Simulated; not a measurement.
Geometry relaxation of Al$_{16}$MoN$_{16}$F$_{6}$ (part 1 of 4)

The run: geometry relaxation of Al$_{16}$MoN$_{16}$F$_{6}$ (slab, 39 atoms in the cell). Method and program: DFT PBE+D3(BJ), scalar-relativistic, plane waves, PAW, no spin polarisation.

The structure derives from an entry of the Crystallography Open Database. The input holds or restrains some coordinates. Forces given for the steps count only the free coordinates. It belongs to a series of runs on one base structure; here: 1 MoF6 a cell, donor, over a hollow N-Al site.

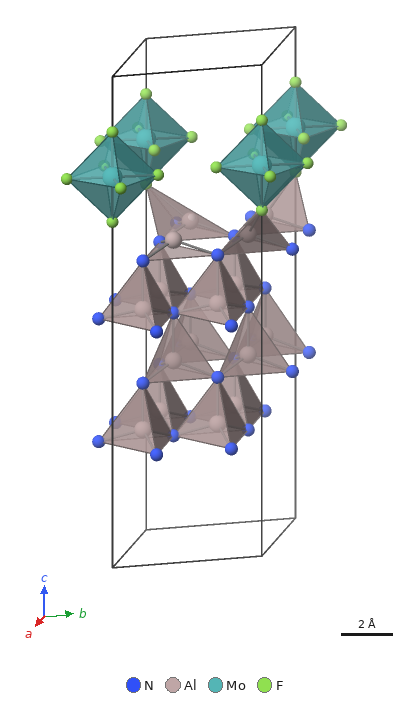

The structure as given in the input (polyhedral view of the cell of the calculation, with the vacuum cut short, seen slightly off an axis; polyhedra are completed across the faces of the cell). An atom can appear more than once, as a periodic image.

The input:
```yaml
crystal:
  lattice:
    - [6.2188310357, 0.0, 0.0]
    - [-3.1094155179, 5.3856656588, 0.0]
    - [0.0, 0.0, 29.7362460798]
  atoms:
    - { symbol: "N", position: [0.1666666667, 0.3333333333, 0.269031941] }
    - { symbol: "N", position: [0.1666666667, 0.8333333333, 0.269031941] }
    - { symbol: "N", position: [0.6666666667, 0.3333333333, 0.269031941] }
    - { symbol: "N", position: [0.6666666667, 0.8333333333, 0.269031941] }
    - { symbol: Al, position: [0.3333333333, 0.1666666667, 0.2888081169] }
    - { symbol: Al, position: [0.3333333333, 0.6666666667, 0.2888081169] }
    - { symbol: Al, position: [0.8333333333, 0.1666666667, 0.2888081169] }
    - { symbol: Al, position: [0.8333333333, 0.6666666667, 0.2888081169] }
    - { symbol: "N", position: [0.3333333333, 0.1666666667, 0.3527476956] }
    - { symbol: "N", position: [0.3333333333, 0.6666666667, 0.3527476956] }
    - { symbol: "N", position: [0.8333333333, 0.1666666667, 0.3527476956] }
    - { symbol: "N", position: [0.8333333333, 0.6666666667, 0.3527476956] }
    - { symbol: Al, position: [0.1666666667, 0.3333333333, 0.3725238716] }
    - { symbol: Al, position: [0.1666666667, 0.8333333333, 0.3725238716] }
    - { symbol: Al, position: [0.6666666667, 0.3333333333, 0.3725238716] }
    - { symbol: Al, position: [0.6666666667, 0.8333333333, 0.3725238716] }
    - { symbol: "N", position: [0.1666666667, 0.3333333333, 0.438246933] }
    - { symbol: "N", position: [0.1666666667, 0.8333333333, 0.438246933] }
    - { symbol: "N", position: [0.6666666667, 0.3333333333, 0.438246933] }
    - { symbol: "N", position: [0.6666666667, 0.8333333333, 0.438246933] }
    - { symbol: Al, position: [0.3333333333, 0.1666666667, 0.4545605766] }
    - { symbol: Al, position: [0.3333333333, 0.6666666667, 0.4545605766] }
    - { symbol: Al, position: [0.8333333333, 0.1666666667, 0.4545605766] }
    - { symbol: Al, position: [0.8333333333, 0.6666666667, 0.4545605766] }
    - { symbol: "N", position: [0.3333333333, 0.1666666667, 0.5211564339] }
    - { symbol: "N", position: [0.3333333333, 0.6666666667, 0.5211564339] }
    - { symbol: "N", position: [0.8333333333, 0.1666666667, 0.5211564339] }
    - { symbol: "N", position: [0.8333333333, 0.6666666667, 0.5211564339] }
    - { symbol: Al, position: [0.1666666667, 0.3333333333, 0.5385335218] }
    - { symbol: Al, position: [0.1666666667, 0.8333333333, 0.5385335218] }
    - { symbol: Al, position: [0.6666666667, 0.3333333333, 0.5385335218] }
    - { symbol: Al, position: [0.6666666667, 0.8333333333, 0.5385335218] }
    - { symbol: Mo, position: [0.0, 0.0, 0.6481640378] }
    - { symbol: F, position: [0.0, 0.0, 0.5862866913] }
    - { symbol: F, position: [0.0, 0.0, 0.7100413842] }
    - { symbol: F, position: [0.3388696153, 0.1318011807, 0.6481640378] }
    - { symbol: F, position: [-0.3388696153, -0.1318011807, 0.6481640378] }
    - { symbol: F, position: [-0.0434555694, -0.3151974801, 0.6481640378] }
    - { symbol: F, position: [0.0434555694, 0.3151974801, 0.6481640378] }
basis:
  ecutwfc: 420
kpoints:
  mp_grid: { grid: [3, 3, 1] }
hamiltonian:
  xc: pbe
  dispersion: d3bj
scf:
  occupations: { method: gaussian, width: 0.05 }
output:
  forces: true
  eigenvalues: true
  write_density: true
  write_potential: true
  elf: true
  volumetric_format: npy
relax:
  adjacent_minimum: "off"
  f_tol: 0.04
  max_steps: 100
  constraints: [{ sites: [0, 1, 2, 3, 4, 5, 6, 7, 8, 9, 10, 11, 12, 13, 14, 15] }]
efield:
  axis: 3
  dipole_correction: true
  ramp_width: 0.04
```

Launched with:
```bash
dft run input.yaml --threads 4 --pin off --max-ram 10240MiB --backend cpu --events-out ev --progress --plain --runs-dir out
```

The program's output:
```
Engine: dft, aarch64-unknown-linux-gnu
Pseudopotentials: kind: paw
Pseudopotential: N, paw, valence charge 5, recommended cutoff 420 eV (normal), N.paw
Pseudopotential: Al, paw, valence charge 3, recommended cutoff 420 eV (normal), Al.paw
Pseudopotential: Mo, paw, valence charge 14, recommended cutoff 420 eV (normal), Mo.paw
Pseudopotential: F, paw, valence charge 7, recommended cutoff 420 eV (normal), F.paw
Functional definition: PBE
  parameter kappa = 0.804
  parameter beta = 0.06672455060314922
  exchange = pbe_x(kappa = kappa, mu = beta*pi^2/3)
  correlation = pbe_c(beta = beta)
Crystal: 39 atoms, lattice volume = 995.943 Å³
Basis set: ecut = 420 eV, 19509 PW (Γ), exchange–correlation on 90×90×400 points (8 copies of the dense FFT grid, shifted against one another)
Bands: 131, of which v1, the nominal top of the filled ones, is band 92 counted from 1 (91 counted from 0)
Symmetry: 1 space group operations
Space group: P1 (ITA 1), of the structure as read, at distance tolerance 1.0e-4 Å
k-points: 5 of 9 (time reversal used)
Non-local potential: N, projectors of the file, l = 0: 2, l = 1: 2, l = 2: 1
Non-local potential: Al, projectors of the file, l = 0: 2, l = 1: 2, l = 2: 1
Non-local potential: Mo, projectors of the file, l = 0: 3, l = 1: 2, l = 2: 2, l = 3: 1
Non-local potential: F, projectors of the file, l = 0: 2, l = 1: 2, l = 2: 1
PAW form: soft (Blöchl's): semilocal exchange-correlation on the pseudo side does not see the compensation charge
PAW one-centre angular grid: N, 110 points (default); XC on 64 Gauss nodes
PAW one-centre angular grid: Al, 110 points (default); XC on 64 Gauss nodes
PAW one-centre angular grid: Mo, 590 points (default); XC on 64 Gauss nodes
PAW one-centre angular grid: F, 110 points (default); XC on 64 Gauss nodes
Initial density: superposition of atomic densities (neutral atoms: chi_scale 0, normalization atom), corrected by the library's trained network
Initial wavefunctions: pseudopotential atomic-orbital guess
Functional: x = pbe(κ = 0.804, μ = 0.2195149727645171), c = pbe(β = 0.06672455060314922)
SCF iter   1: F=—  HF=-24590.398278 eV  |F-HF|=—  |Δ(HF+E_count)|=         —  Δρ=2.01e-2  dr2=7.14e1  ethr=1.77e-3  p=-0.062 e·Å  D=-1.13e-2 V/Å  ΔV_dip=0.34 eV  dr2_dipole=4.13e1  V_vac-E_F(+/−)=7.45/7.12 eV  ⟨swp⟩=7.8  Hψ=3369  notcnv=0  defer=88
efield: sawtooth ramp at fractional position 0.9695 (placed from the atoms, in the widest stretch of the axis that holds none; the zero of the levels goes with the place), width 0.0400; the density the first Hamiltonian is built on has a dipole p = -0.062 e·Å; the dipole correction subtracts the counter field D = -1.13e-2 V/Å, which shifts the + side's vacuum level by +0.34 eV against the − side's; the planar-averaged density in the ramp window peaks in size at 5.6e-6 e/Å³
preconditioner: auto → Resta (q_TF=auto, 2.059 Å⁻¹)  ε∞=2.7  [insulator: Δε(μ)=0.302 eV  Ē_g=11.698 eV  σ=0.050 eV  W_gap=1.00  n_scr=138 (ndim 8)  ℏωp=15.1 eV  f_vac=0.524  D(μ)=0.00/eV (n_scr^D=0)  ε∞_Penn≈2.7  vacuum switching on, ρ_ref=9.9e-3 e/Å³]
SCF iter   2: F=—  HF=-25002.310883 eV  |F-HF|=—  |Δ(HF+E_count)|=    4.12e2  Δρ=2.32e-1  dr2=2.15e4  ethr=1.77e-3  p=4.124 e·Å  D=7.49e-1 V/Å  ΔV_dip=-22.28 eV  dr2_dipole=1.86e4  V_vac-E_F(+/−)=-3.95/18.33 eV  ⟨swp⟩=30.6  Hψ=6485  notcnv=0  defer=180  recentre
preconditioner: auto → LDOS  [metal: Δε(μ)=0.039 eV  Ē_g=14.607 eV  σ=0.050 eV  W_gap=0.41  n_scr=138 (ndim 8)  ℏωp=14.9 eV  f_vac=0.528  D(μ)=13.15/eV (n_scr^D=68)  β→1.0]
SCF iter   3: F=—  HF=-24589.187805 eV  |F-HF|=—  |Δ(HF+E_count)|=    4.13e2  Δρ=1.62e-2  dr2=5.50e1  ethr=1.77e-3  p=0.035 e·Å  D=6.27e-3 V/Å  ΔV_dip=-0.19 eV  dr2_dipole=3.25e1  V_vac-E_F(+/−)=7.07/7.25 eV  ⟨swp⟩=7.6  Hψ=3591  notcnv=0  defer=159
SCF iter   4: F=—  HF=-24588.291557 eV  |F-HF|=—  |Δ(HF+E_count)|=   8.96e-1  Δρ=8.14e-3  dr2=2.95e0  ethr=1.77e-3  p=-0.003 e·Å  D=-5.59e-4 V/Å  ΔV_dip=0.02 eV  dr2_dipole=6.86e-1  V_vac-E_F(+/−)=7.52/7.50 eV  ⟨swp⟩=1.8  Hψ=761  notcnv=0  defer=159
SCF iter   5: F=—  HF=-24588.341748 eV  |F-HF|=—  |Δ(HF+E_count)|=   5.02e-2  Δρ=8.24e-3  dr2=7.74e0  ethr=1.61e-3  p=0.006 e·Å  D=1.03e-3 V/Å  ΔV_dip=-0.03 eV  dr2_dipole=5.03e0  V_vac-E_F(+/−)=7.44/7.48 eV  ⟨swp⟩=1.0  Hψ=599  notcnv=0  defer=159  recentre
SCF iter   6: F=—  HF=-24591.863711 eV  |F-HF|=—  |Δ(HF+E_count)|=    3.52e0  Δρ=6.82e-2  dr2=5.03e2  ethr=1.61e-3  p=0.130 e·Å  D=2.37e-2 V/Å  ΔV_dip=-0.70 eV  dr2_dipole=2.89e2  V_vac-E_F(+/−)=7.11/7.82 eV  ⟨swp⟩=2.2  Hψ=839  notcnv=0  defer=159
SCF iter   7: F=—  HF=-24588.220112 eV  |F-HF|=—  |Δ(HF+E_count)|=    3.64e0  Δρ=9.07e-3  dr2=4.81e0  ethr=1.61e-3  p=0.101 e·Å  D=1.84e-2 V/Å  ΔV_dip=-0.55 eV  dr2_dipole=2.43e0  V_vac-E_F(+/−)=7.02/7.57 eV  ⟨swp⟩=8.2  Hψ=1184  notcnv=0  defer=155
SCF iter   8: F=—  HF=-24588.200830 eV  |F-HF|=—  |Δ(HF+E_count)|=   1.93e-2  Δρ=4.80e-3  dr2=3.71e0  ethr=1.61e-3  p=0.117 e·Å  D=2.13e-2 V/Å  ΔV_dip=-0.63 eV  dr2_dipole=2.49e0  V_vac-E_F(+/−)=6.94/7.58 eV  ⟨swp⟩=1.0  Hψ=601  notcnv=0  defer=155
SCF iter   9: F=—  HF=-24588.229452 eV  |F-HF|=—  |Δ(HF+E_count)|=   2.86e-2  Δρ=1.56e-2  dr2=1.79e1  ethr=1.61e-3  p=0.152 e·Å  D=2.76e-2 V/Å  ΔV_dip=-0.82 eV  dr2_dipole=9.85e0  V_vac-E_F(+/−)=6.84/7.67 eV  ⟨swp⟩=1.0  Hψ=497  notcnv=0  defer=155  recentre
SCF iter  10: F=—  HF=-24588.188126 eV  |F-HF|=—  |Δ(HF+E_count)|=   4.13e-2  Δρ=6.72e-3  dr2=3.76e0  ethr=1.61e-3  p=0.156 e·Å  D=2.83e-2 V/Å  ΔV_dip=-0.84 eV  dr2_dipole=2.01e0  V_vac-E_F(+/−)=6.79/7.63 eV  ⟨swp⟩=2.2  Hψ=768  notcnv=0  defer=150
SCF iter  11: F=—  HF=-24588.183374 eV  |F-HF|=—  |Δ(HF+E_count)|=   4.75e-3  Δρ=4.17e-3  dr2=1.32e0  ethr=1.61e-3  p=0.152 e·Å  D=2.76e-2 V/Å  ΔV_dip=-0.82 eV  dr2_dipole=8.61e-1  V_vac-E_F(+/−)=6.79/7.61 eV  ⟨swp⟩=1.0  Hψ=505  notcnv=0  defer=150
SCF iter  12: F=—  HF=-24588.176241 eV  |F-HF|=—  |Δ(HF+E_count)|=   7.13e-3  Δρ=1.48e-3  dr2=1.13e-1  ethr=7.18e-4  p=0.182 e·Å  D=3.30e-2 V/Å  ΔV_dip=-0.98 eV  dr2_dipole=2.64e-2  V_vac-E_F(+/−)=6.66/7.64 eV  ⟨swp⟩=1.2  Hψ=506  notcnv=0  defer=150
SCF iter  13: F=—  HF=-24588.175523 eV  |F-HF|=—  |Δ(HF+E_count)|=   7.18e-4  Δρ=1.42e-3  dr2=4.29e-2  ethr=6.12e-5  p=0.200 e·Å  D=3.64e-2 V/Å  ΔV_dip=-1.08 eV  dr2_dipole=5.31e-3  V_vac-E_F(+/−)=6.56/7.65 eV  ⟨swp⟩=1.8  Hψ=634  notcnv=0  defer=150
SCF iter  14: F=—  HF=-24588.175905 eV  |F-HF|=—  |Δ(HF+E_count)|=   3.83e-4  Δρ=9.53e-4  dr2=1.50e-2  ethr=2.33e-5  p=0.230 e·Å  D=4.18e-2 V/Å  ΔV_dip=-1.24 eV  dr2_dipole=2.10e-3  V_vac-E_F(+/−)=6.41/7.66 eV  ⟨swp⟩=1.4  Hψ=530  notcnv=0  defer=150
SCF iter  15: F=—  HF=-24588.176805 eV  |F-HF|=—  |Δ(HF+E_count)|=   9.00e-4  Δρ=4.73e-4  dr2=3.59e-3  ethr=8.14e-6  p=0.245 e·Å  D=4.45e-2 V/Å  ΔV_dip=-1.32 eV  dr2_dipole=1.89e-3  V_vac-E_F(+/−)=6.33/7.66 eV  ⟨swp⟩=1.6  Hψ=651  notcnv=0  defer=150
SCF iter  16: F=—  HF=-24588.177105 eV  |F-HF|=—  |Δ(HF+E_count)|=   3.00e-4  Δρ=2.32e-4  dr2=7.96e-4  ethr=1.95e-6  p=0.252 e·Å  D=4.59e-2 V/Å  ΔV_dip=-1.36 eV  dr2_dipole=2.68e-4  V_vac-E_F(+/−)=6.30/7.67 eV  ⟨swp⟩=1.8  Hψ=802  notcnv=0  defer=150
SCF iter  17: F=—  HF=-24588.177141 eV  |F-HF|=—  |Δ(HF+E_count)|=   3.59e-5  Δρ=1.74e-4  dr2=2.98e-4  ethr=4.33e-7  p=0.255 e·Å  D=4.64e-2 V/Å  ΔV_dip=-1.38 eV  dr2_dipole=8.20e-7  V_vac-E_F(+/−)=6.29/7.67 eV  ⟨swp⟩=2.0  Hψ=839  notcnv=0  defer=150
SCF iter  18: F=—  HF=-24588.177183 eV  |F-HF|=—  |Δ(HF+E_count)|=   4.17e-5  Δρ=1.33e-4  dr2=2.70e-4  ethr=1.62e-7  p=0.257 e·Å  D=4.67e-2 V/Å  ΔV_dip=-1.39 eV  dr2_dipole=3.41e-5  V_vac-E_F(+/−)=6.29/7.67 eV  ⟨swp⟩=1.6  Hψ=558  notcnv=0  defer=150
SCF iter  19: F=—  HF=-24588.177253 eV  |F-HF|=—  |Δ(HF+E_count)|=   6.98e-5  Δρ=1.07e-4  dr2=8.44e-5  ethr=1.47e-7  p=0.258 e·Å  D=4.69e-2 V/Å  ΔV_dip=-1.39 eV  dr2_dipole=1.22e-6  V_vac-E_F(+/−)=6.28/7.68 eV  ⟨swp⟩=2.2  Hψ=837  notcnv=0  defer=150
SCF iter  20: F=-24588.177305 eV  HF=-24588.177288 eV  |F-HF|=1.64e-5  |Δ(HF+E_count)|=   3.56e-5  Δρ=6.67e-5  dr2=3.78e-5  ethr=2.17e-8  p=0.258 e·Å  D=4.69e-2 V/Å  ΔV_dip=-1.40 eV  dr2_dipole=5.21e-7  V_vac-E_F(+/−)=6.28/7.68 eV  ⟨swp⟩=41.2  Hψ=9708  notcnv=0
SCF 1 converged in 20 iterations: F = -24588.177305 eV  dr2 = 3.78e-5
  Residual-converged pass: ⟨swp⟩=1.0  Hψ=675  notcnv=0  max |occ|·‖R‖ = 6.9e-9 eV (tolerance 1.0e-8 eV)  dr2=3.78e-5  dr2_onsite=1.58e-6  max |Δocc| = 1.6e-10
  greatest PAW one-centre occupation: 0.998 electrons in one spin orbital (limit 2), on the Mo atom at site 32 (counted from 0), in its partial waves of l = 0
relax step   1: F+E_penalty+E_count = -24588.17730457 eV  Δ(F+E_penalty+E_count) = +0.000e0 eV  max|allowed force component| = 7.133e0 eV/Å  Δτ_max = 0.0000 Å  (20 SCF iters, dr2 threshold 4.00e-5 eV, accepted)
Initial density: handed on by an earlier stage of this run
Initial wavefunctions: those handed on with the density
```

Cost: the PBE+D3(BJ) relaxation behind this (39 atoms in its input) took 18 min (wall time) on 4 threads of Arm Neoverse V2, with a peak memory of 2.9 GiB. The host was shared, and the program was a development build.
